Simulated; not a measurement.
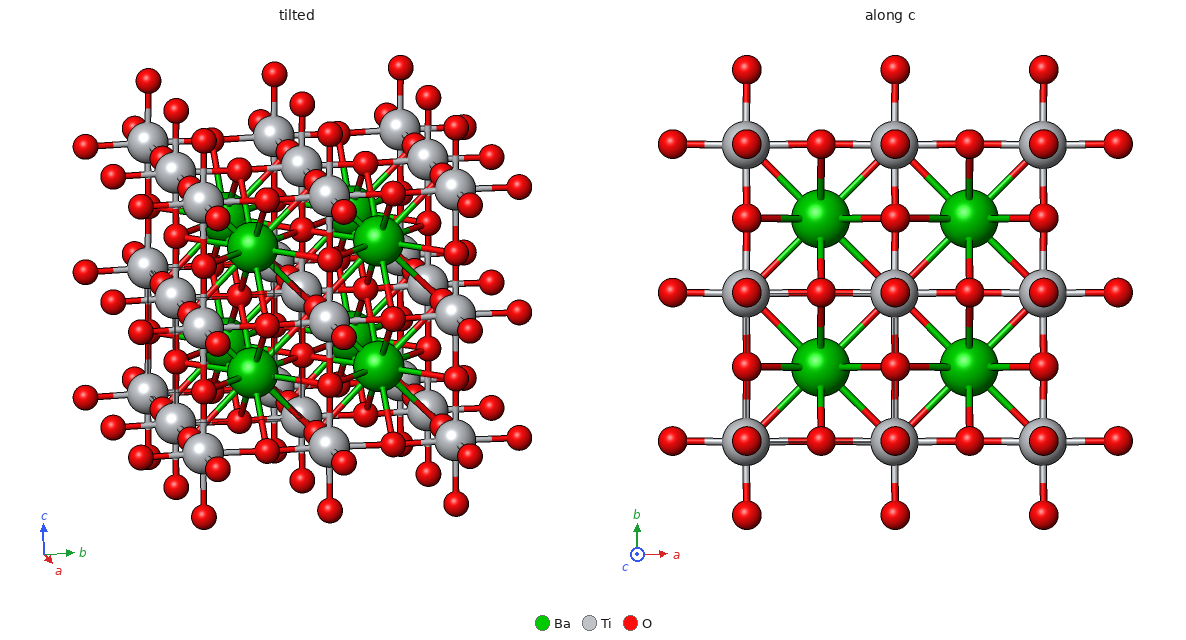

Ball-and-stick drawing of the structure, looking slightly off an axis and along the c axis. The picture spans 2×2×2 cells, one unit cell being drawn with solid lines. Some neighbours outside the box are added.

BaTiO3, a = 3.92 Å, b = 3.92 Å, c = 3.92 Å, α = 90.01°, β = 90.01°, γ = 89.99°.

Setup: DFT PBE, scalar-relativistic, plane waves, PAW; plane-wave cutoff 420 eV, k-points about 0.27 Å⁻¹ apart, Gaussian smearing of 0.02 eV, no spin polarisation.

Question: What is the electronic character?

Answer: A semiconductor at this level, with a gap of 1.98 eV.

Question: State the hydrostatic pressure.

Answer: The computed pressure is 15.1 GPa (compressed: it would expand).

Source of the structure: a structure listed in the Materials Project. Earlier steps of the study, as a rule a relaxation of our own, may have changed the cell and positions, so they can lie some per cent off the listed ones. An electronic-structure calculation with the program was run on it.

At this level of theory the run's own cell isn't at rest (compressed, at 15 GPa), so its distances can differ from those at equilibrium, the more so the softer the solid.

The run behind this (5 atoms in its input, 2 SCF iterations) took 21 s of wall time on one thread of Arm Neoverse V1, with a peak memory of 0.36 GiB. Launch command: `dft run input.yaml --threads 1 --pin off --max-ram 2560MiB --backend cpu --events-out ev --progress --plain --runs-dir out`. The host was shared with other jobs. The program was a development build.
